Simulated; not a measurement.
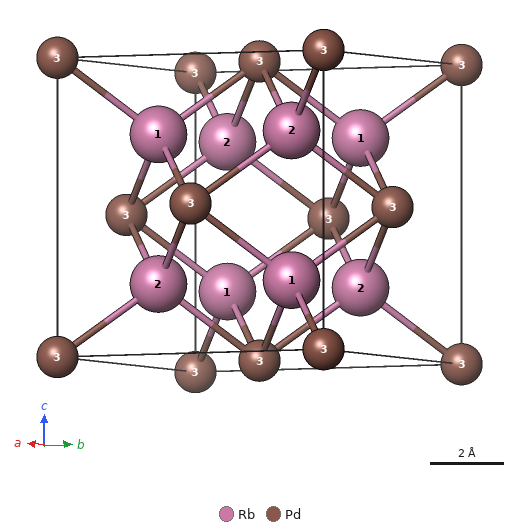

Fig. 1: The structure as given in the input (ball-and-stick view of the cell 4 times as large as that of the calculation, set on its symmetry axes, seen at an oblique angle; atoms are numbered from 1 in the order of the input). Near neighbours in the crystal (not all of them lie inside the picture): Rb has 4 Pd at 3.57 Å; Pd has 8 Rb at 3.57 Å.

# Run report: Rb₂Pd, geometry relaxation (part 1 of 2)

- system: Rb₂Pd (Fm-3m, 3 atoms in the cell)
- method: DFT PBEsol, scalar-relativistic, plane waves, PAW, no spin polarisation

The structure derives from a Materials Project entry. Figures and captions count atoms from 1; the log counts them from 0 in places.

**What the program printed**
```
Engine: dft, aarch64-unknown-linux-gnu
Pseudopotentials: kind: paw
Pseudopotential: Rb, paw, valence charge 9, recommended cutoff 420 eV (normal), Rb.paw
Pseudopotential: Pd, paw, valence charge 18, recommended cutoff 420 eV (normal), Pd.paw
Functional definition: PBEsol
  exchange = pbesol_x
  correlation = pbesol_c
Crystal: 3 atoms, lattice volume = 140.197 Å³
Basis set: ecut = 420 eV, 2733 PW (Γ), exchange–correlation on 80×80×80 points (8 copies of the dense FFT grid, shifted against one another)
Bands: 22, of which v1, the nominal top of the filled ones, is band 18 counted from 1 (17 counted from 0)
Symmetry: 48 space group operations
Space group: Fm-3m (ITA 225), of the structure as read, at distance tolerance 5.2e-5 Å
k-points: 16 of 216
Non-local potential: Rb, projectors of the file, l = 0: 3, l = 1: 2, l = 2: 2
Non-local potential: Pd, projectors of the file, l = 0: 2, l = 1: 2, l = 2: 2, l = 3: 1
PAW form: soft (Blöchl's): semilocal exchange-correlation on the pseudo side does not see the compensation charge
PAW frozen core: Rb, regenerated for the run's functional, and the local potential with it (the file was generated under x = pbe(κ = 0.804, μ = 0.2195149727645171), c = pbe(β = 0.06672455060314922))
PAW frozen core: Pd, regenerated for the run's functional, and the local potential with it (the file was generated under x = pbe(κ = 0.804, μ = 0.2195149727645171), c = pbe(β = 0.06672455060314922))
PAW one-centre angular grid: Rb, 110 points (default); XC on 64 Gauss nodes
PAW one-centre angular grid: Pd, 590 points (default); XC on 64 Gauss nodes
Initial density: superposition of atomic densities (neutral atoms: chi_scale 0, normalization atom), corrected by the library's trained network
Initial wavefunctions: pseudopotential atomic-orbital guess
Functional: x = pbesol(κ = 0.804, μ = 0.12345679012345678), c = pbesol(β = 0.046)
SCF iter   1: F=—  HF=-13339.955102 eV  |F-HF|=—  |Δ(HF+E_count)|=         —  Δρ=1.90e-3  dr2=7.19e-3  ethr=1.77e-3  ⟨swp⟩=6.1  Hψ=1741  notcnv=0
preconditioner: auto → Resta (q_TF=auto, 2.175 Å⁻¹)  ε∞=4.1  [insulator: Δε(μ)=0.857 eV  Ē_g=8.680 eV  σ=0.020 eV  W_gap=1.00  n_scr=26 (ndim 8)  ℏωp=15.4 eV  f_vac=0.146  D(μ)=0.00/eV (n_scr^D=0)  ε∞_Penn≈4.1]
SCF iter   2: F=—  HF=-13339.955641 eV  |F-HF|=—  |Δ(HF+E_count)|=   5.39e-4  Δρ=1.07e-3  dr2=3.45e-3  ethr=2.00e-5  ⟨swp⟩=2.6  Hψ=764  notcnv=0
SCF iter   3: F=—  HF=-13339.956283 eV  |F-HF|=—  |Δ(HF+E_count)|=   6.42e-4  Δρ=9.85e-4  dr2=1.78e-3  ethr=9.59e-6  ⟨swp⟩=2.0  Hψ=512  notcnv=0
SCF iter   4: F=—  HF=-13339.956144 eV  |F-HF|=—  |Δ(HF+E_count)|=   1.39e-4  Δρ=3.25e-4  dr2=2.60e-4  ethr=4.95e-6  ⟨swp⟩=2.0  Hψ=454  notcnv=0
SCF iter   5: F=—  HF=-13339.956291 eV  |F-HF|=—  |Δ(HF+E_count)|=   1.47e-4  Δρ=7.66e-5  dr2=1.96e-5  ethr=7.21e-7  ⟨swp⟩=2.0  Hψ=452  notcnv=0
SCF iter   6: F=—  HF=-13339.956319 eV  |F-HF|=—  |Δ(HF+E_count)|=   2.76e-5  Δρ=2.62e-5  dr2=1.60e-6  ethr=5.44e-8  ⟨swp⟩=2.2  Hψ=533  notcnv=0
SCF iter   7: F=-13339.956321 eV  HF=-13339.956321 eV  |F-HF|=3.96e-8  |Δ(HF+E_count)|=   2.63e-6  Δρ=6.16e-6  dr2=5.78e-8  ethr=2.78e-10  ⟨swp⟩=8.9  Hψ=2850  notcnv=0
SCF 1 converged in 7 iterations: F = -13339.956321 eV  dr2 = 5.78e-8
  greatest PAW one-centre occupation: 0.999 electrons in one spin orbital (limit 2), on the Pd atom at site 2 (counted from 0), in its partial waves of l = 0
relax step   1: F+E_penalty+E_count = -13339.95632135 eV  Δ(F+E_penalty+E_count) = +0.000e0 eV  max|allowed force component| = 2.776e-17 eV/Å  Δτ_max = 0.0000 Å  P = -0.901 GPa  Ω = 140.197 Å³  (7 SCF iters, dr2 threshold 1.00e-7 eV, accepted)
Crystal: 3 atoms, lattice volume = 136.151 Å³
Basis set: ecut = 420 eV, 2685 PW (Γ), exchange–correlation on 80×80×80 points (8 copies of the dense FFT grid, shifted against one another)
Initial density: handed on by an earlier stage of this run
Initial wavefunctions: those handed on with the density
iter 1 solved again at ethr=9.68e-5 eV; its pass at ethr=3.10e-3 eV (dr2=3.49e-2 eV) is discarded
SCF iter   1: F=—  HF=-13339.982195 eV  |F-HF|=—  |Δ(HF+E_count)|=         —  Δρ=3.46e-3  dr2=3.35e-2  ethr=9.68e-5  ⟨swp⟩=1.0  Hψ=1924  notcnv=0
preconditioner: auto → Resta (q_TF=auto, 2.186 Å⁻¹)  ε∞=4.2  [insulator: Δε(μ)=0.814 eV  Ē_g=8.681 eV  σ=0.020 eV  W_gap=1.00  n_scr=26 (ndim 8)  ℏωp=15.6 eV  f_vac=0.157  D(μ)=0.00/eV (n_scr^D=0)  ε∞_Penn≈4.2]
SCF iter   2: F=—  HF=-13339.978774 eV  |F-HF|=—  |Δ(HF+E_count)|=   3.42e-3  Δρ=3.01e-3  dr2=1.21e-2  ethr=9.29e-5  ⟨swp⟩=2.9  Hψ=534  notcnv=0
SCF iter   3: F=—  HF=-13339.976668 eV  |F-HF|=—  |Δ(HF+E_count)|=   2.11e-3  Δρ=5.84e-4  dr2=3.58e-4  ethr=3.37e-5  ⟨swp⟩=2.0  Hψ=553  notcnv=0
SCF iter   4: F=—  HF=-13339.976597 eV  |F-HF|=—  |Δ(HF+E_count)|=   7.16e-5  Δρ=6.35e-5  dr2=1.50e-5  ethr=9.93e-7  ⟨swp⟩=2.1  Hψ=669  notcnv=0
SCF iter   5: F=—  HF=-13339.976611 eV  |F-HF|=—  |Δ(HF+E_count)|=   1.40e-5  Δρ=4.29e-5  dr2=7.70e-6  ethr=4.17e-8  ⟨swp⟩=2.1  Hψ=443  notcnv=0
SCF iter   6: F=—  HF=-13339.976614 eV  |F-HF|=—  |Δ(HF+E_count)|=   3.55e-6  Δρ=2.09e-5  dr2=8.73e-7  ethr=2.14e-8  ⟨swp⟩=2.0  Hψ=448  notcnv=0
SCF iter   7: F=-13339.976614 eV  HF=-13339.976614 eV  |F-HF|=2.39e-9  |Δ(HF+E_count)|=   2.64e-8  Δρ=2.60e-6  dr2=1.26e-8  ethr=8.33e-10  ⟨swp⟩=10.6  Hψ=2580  notcnv=0
SCF 2 converged in 7 iterations: F = -13339.976614 eV  dr2 = 1.26e-8
relax step   2: F+E_penalty+E_count = -13339.97661410 eV  Δ(F+E_penalty+E_count) = -2.029e-2 eV  max|allowed force component| = 1.357e-16 eV/Å  Δτ_max = 0.0000 Å  P = -0.689 GPa  Ω = 136.151 Å³  energy of the carried Pulay correction = +1.268e-4 eV  (7 SCF iters, dr2 threshold 3.00e-7 eV, accepted)
Crystal: 3 atoms, lattice volume = 124.467 Å³
Basis set: ecut = 420 eV, 2421 PW (Γ), exchange–correlation on 80×80×80 points (8 copies of the dense FFT grid, shifted against one another)
iter 1 solved again at ethr=8.23e-4 eV; its pass at ethr=3.10e-3 eV (dr2=2.96e-1 eV) is discarded
SCF iter   1: F=—  HF=-13340.047494 eV  |F-HF|=—  |Δ(HF+E_count)|=         —  Δρ=1.11e-2  dr2=3.04e-1  ethr=8.23e-4  ⟨swp⟩=1.0  Hψ=1997  notcnv=0
preconditioner: auto → none  [insulator: Δε(μ)=0.736 eV  Ē_g=8.724 eV  σ=0.020 eV  W_gap=1.00  n_scr=14 (ndim 8)  ℏωp=16.3 eV  f_vac=0.140  D(μ)=0.00/eV (n_scr^D=0)  ε∞_Penn≈4.5]
SCF iter   2: F=—  HF=-13340.147158 eV  |F-HF|=—  |Δ(HF+E_count)|=   9.97e-2  Δρ=2.09e-2  dr2=7.75e-1  ethr=8.23e-4  ⟨swp⟩=3.3  Hψ=756  notcnv=0  recentre
SCF iter   3: F=—  HF=-13339.998322 eV  |F-HF|=—  |Δ(HF+E_count)|=   1.49e-1  Δρ=1.88e-3  dr2=2.04e-3  ethr=8.23e-4  ⟨swp⟩=2.9  Hψ=684  notcnv=0
SCF iter   4: F=—  HF=-13339.998577 eV  |F-HF|=—  |Δ(HF+E_count)|=   2.55e-4  Δρ=7.54e-4  dr2=1.22e-3  ethr=5.67e-6  ⟨swp⟩=2.0  Hψ=696  notcnv=0
SCF iter   5: F=—  HF=-13339.998459 eV  |F-HF|=—  |Δ(HF+E_count)|=   1.18e-4  Δρ=8.11e-5  dr2=1.90e-5  ethr=3.38e-6  ⟨swp⟩=2.0  Hψ=447  notcnv=0
SCF iter   6: F=—  HF=-13339.998462 eV  |F-HF|=—  |Δ(HF+E_count)|=   3.02e-6  Δρ=6.22e-5  dr2=1.11e-5  ethr=5.27e-8  ⟨swp⟩=1.6  Hψ=362  notcnv=0
SCF iter   7: F=-13339.998460 eV  HF=-13339.998460 eV  |F-HF|=1.54e-8  |Δ(HF+E_count)|=   1.49e-6  Δρ=2.65e-6  dr2=2.61e-8  ethr=8.33e-10  ⟨swp⟩=9.0  Hψ=2845  notcnv=0
SCF 3 converged in 7 iterations: F = -13339.998460 eV  dr2 = 2.61e-8
relax step   3: F+E_penalty+E_count = -13339.99846047 eV  Δ(F+E_penalty+E_count) = -2.185e-2 eV  max|allowed force component| = 1.927e-16 eV/Å  Δτ_max = 0.0000 Å  P = +0.172 GPa  Ω = 124.467 Å³  energy of the carried Pulay correction = +5.146e-4 eV  (7 SCF iters, dr2 threshold 3.00e-7 eV, accepted)
Crystal: 3 atoms, lattice volume = 126.640 Å³
Basis set: ecut = 420 eV, 2445 PW (Γ), exchange–correlation on 80×80×80 points (8 copies of the dense FFT grid, shifted against one another)
iter 1 solved again at ethr=2.76e-5 eV; its pass at ethr=3.10e-3 eV (dr2=9.95e-3 eV) is discarded
SCF iter   1: F=—  HF=-13340.001223 eV  |F-HF|=—  |Δ(HF+E_count)|=         —  Δρ=2.01e-3  dr2=1.03e-2  ethr=2.76e-5  ⟨swp⟩=1.2  Hψ=1917  notcnv=0
preconditioner: auto → none  [insulator: Δε(μ)=0.902 eV  Ē_g=8.828 eV  σ=0.020 eV  W_gap=1.00  n_scr=14 (ndim 8)  ℏωp=16.2 eV  f_vac=0.144  D(μ)=0.00/eV (n_scr^D=0)  ε∞_Penn≈4.4]
SCF iter   2: F=—  HF=-13340.004296 eV  |F-HF|=—  |Δ(HF+E_count)|=   3.07e-3  Δρ=4.00e-3  dr2=2.96e-2  ethr=2.76e-5  ⟨swp⟩=3.0  Hψ=750  notcnv=0  recentre
SCF iter   3: F=—  HF=-13339.999403 eV  |F-HF|=—  |Δ(HF+E_count)|=   4.89e-3  Δρ=3.49e-4  dr2=1.40e-4  ethr=2.76e-5  ⟨swp⟩=2.9  Hψ=579  notcnv=0
SCF iter   4: F=—  HF=-13339.999391 eV  |F-HF|=—  |Δ(HF+E_count)|=   1.14e-5  Δρ=6.17e-5  dr2=1.13e-5  ethr=3.89e-7  ⟨swp⟩=2.3  Hψ=617  notcnv=0
SCF iter   5: F=—  HF=-13339.999384 eV  |F-HF|=—  |Δ(HF+E_count)|=   7.20e-6  Δρ=1.41e-5  dr2=3.39e-7  ethr=3.13e-8  ⟨swp⟩=2.0  Hψ=448  notcnv=0
SCF iter   6: F=-13339.999384 eV  HF=-13339.999384 eV  |F-HF|=1.22e-8  |Δ(HF+E_count)|=   2.27e-8  Δρ=3.32e-6  dr2=2.02e-8  ethr=2.06e-10  ⟨swp⟩=10.4  Hψ=2636  notcnv=0
SCF 4 converged in 6 iterations: F = -13339.999384 eV  dr2 = 2.02e-8
relax step   4: F+E_penalty+E_count = -13339.99938403 eV  Δ(F+E_penalty+E_count) = -9.236e-4 eV  max|allowed force component| = 2.298e-16 eV/Å  Δτ_max = 0.0000 Å  P = -0.022 GPa  Ω = 126.640 Å³  energy of the carried Pulay correction = +4.399e-4 eV  (6 SCF iters, dr2 threshold 7.43e-8 eV, accepted)
Initial wavefunctions: pseudopotential atomic-orbital guess (no wavefunctions were taken with the density)
iter 1 solved again at ethr=1.45e-7 eV; its pass at ethr=3.10e-3 eV (dr2=5.22e-5 eV) is discarded
SCF iter   1: F=—  HF=-13339.998773 eV  |F-HF|=—  |Δ(HF+E_count)|=         —  Δρ=8.28e-5  dr2=1.44e-6  ethr=1.45e-7  ⟨swp⟩=3.4  Hψ=2724  notcnv=0
preconditioner: auto → none  [insulator: Δε(μ)=0.878 eV  Ē_g=8.806 eV  σ=0.020 eV  W_gap=1.00  n_scr=14 (ndim 8)  ℏωp=16.2 eV  f_vac=0.144  D(μ)=0.00/eV (n_scr^D=0)  ε∞_Penn≈4.4]
SCF iter   2: F=—  HF=-13339.998768 eV  |F-HF|=—  |Δ(HF+E_count)|=   4.97e-6  Δρ=4.24e-5  dr2=1.04e-6  ethr=3.99e-9  ⟨swp⟩=2.0  Hψ=640  notcnv=0
SCF iter   3: F=—  HF=-13339.998769 eV  |F-HF|=—  |Δ(HF+E_count)|=   1.00e-6  Δρ=3.96e-5  dr2=2.75e-6  ethr=2.88e-9  ⟨swp⟩=2.0  Hψ=448  notcnv=0
SCF iter   4: F=—  HF=-13339.998769 eV  |F-HF|=—  |Δ(HF+E_count)|=   3.34e-7  Δρ=4.91e-6  dr2=7.13e-9  ethr=2.88e-9  ⟨swp⟩=2.0  Hψ=448  notcnv=0
SCF iter   5: F=—  HF=-13339.998769 eV  |F-HF|=—  |Δ(HF+E_count)|=   1.91e-8  Δρ=7.48e-7  dr2=2.10e-10  ethr=1.98e-11  ⟨swp⟩=2.0  Hψ=624  notcnv=0
SCF iter   6: F=-13339.998769 eV  HF=-13339.998769 eV  |F-HF|=2.00e-11  |Δ(HF+E_count)|=  4.60e-10  Δρ=1.59e-7  dr2=2.69e-11  ethr=1.00e-12  ⟨swp⟩=6.9  Hψ=1810  notcnv=0
SCF 5 converged in 6 iterations: F = -13339.998769 eV  dr2 = 2.69e-11
relax step   5: F+E_penalty+E_count = -13339.99876860 eV  Δ(F+E_penalty+E_count) = +6.154e-4 eV  max|allowed force component| = 1.866e-16 eV/Å  Δτ_max = 0.0000 Å  P = -0.019 GPa  Ω = 126.640 Å³  stress off target by 1.88e-2 GPa  SCF on the basis re-selected at this cell (its energy is not comparable with the rows above)  (6 SCF iters)
```

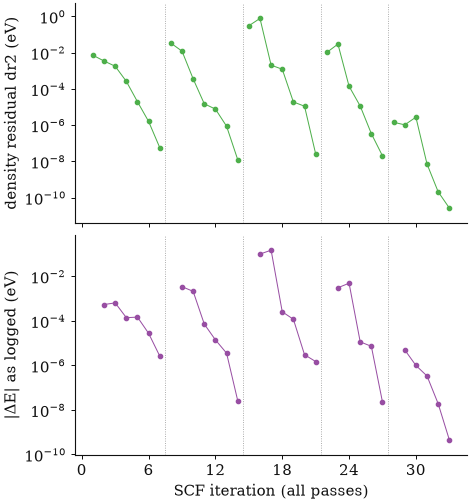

Fig. 2: Convergence of the self-consistent field: density residual dr2 and size of the energy change against the SCF iteration. The dotted lines part the SCF passes of the relaxation: geometry steps, rejected trials and re-solves on a re-selected basis. The 5 passes take 6 to 7 iterations each, 33 in all.

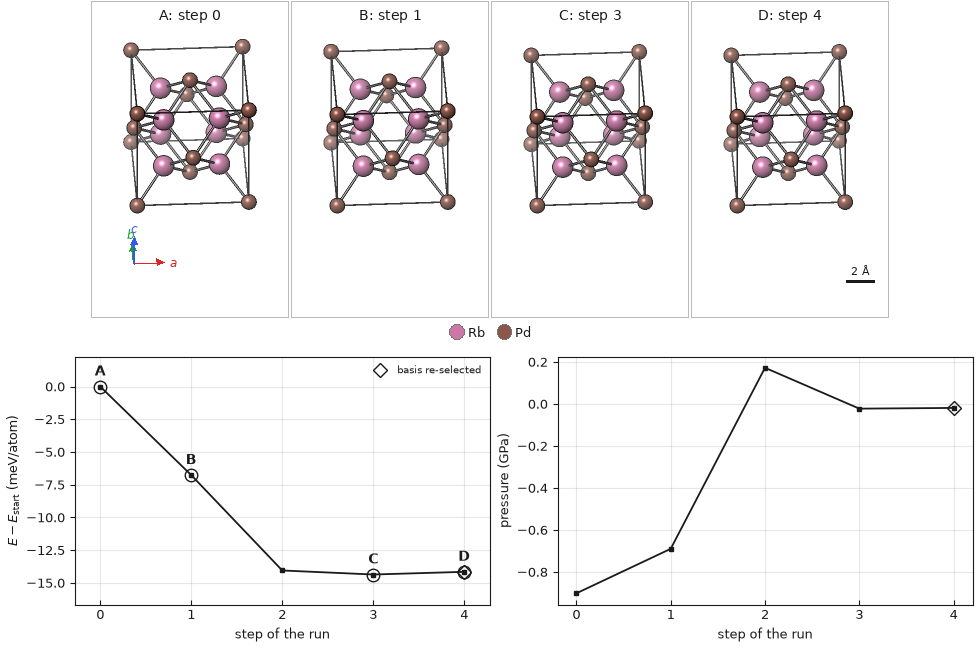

Fig. 3: Frames of the relaxation (ball-and-stick view of the cell 4 times as large as that of the calculation, set on its symmetry axes, seen at an oblique angle) above the curves, on which the letters mark them (the first geometry is step 0 here and step 1 in the log).

The PBEsol cell relaxation behind this (3 atoms in its input) took 28 s of wall time on one thread of Arm Neoverse N1, with a peak memory of 0.38 GiB. Launch command: `dft run input.yaml --threads 1 --pin off --max-ram 2048MiB --backend cpu --events-out ev --progress --plain --runs-dir out`. The host was shared with other jobs. The program was a development build.
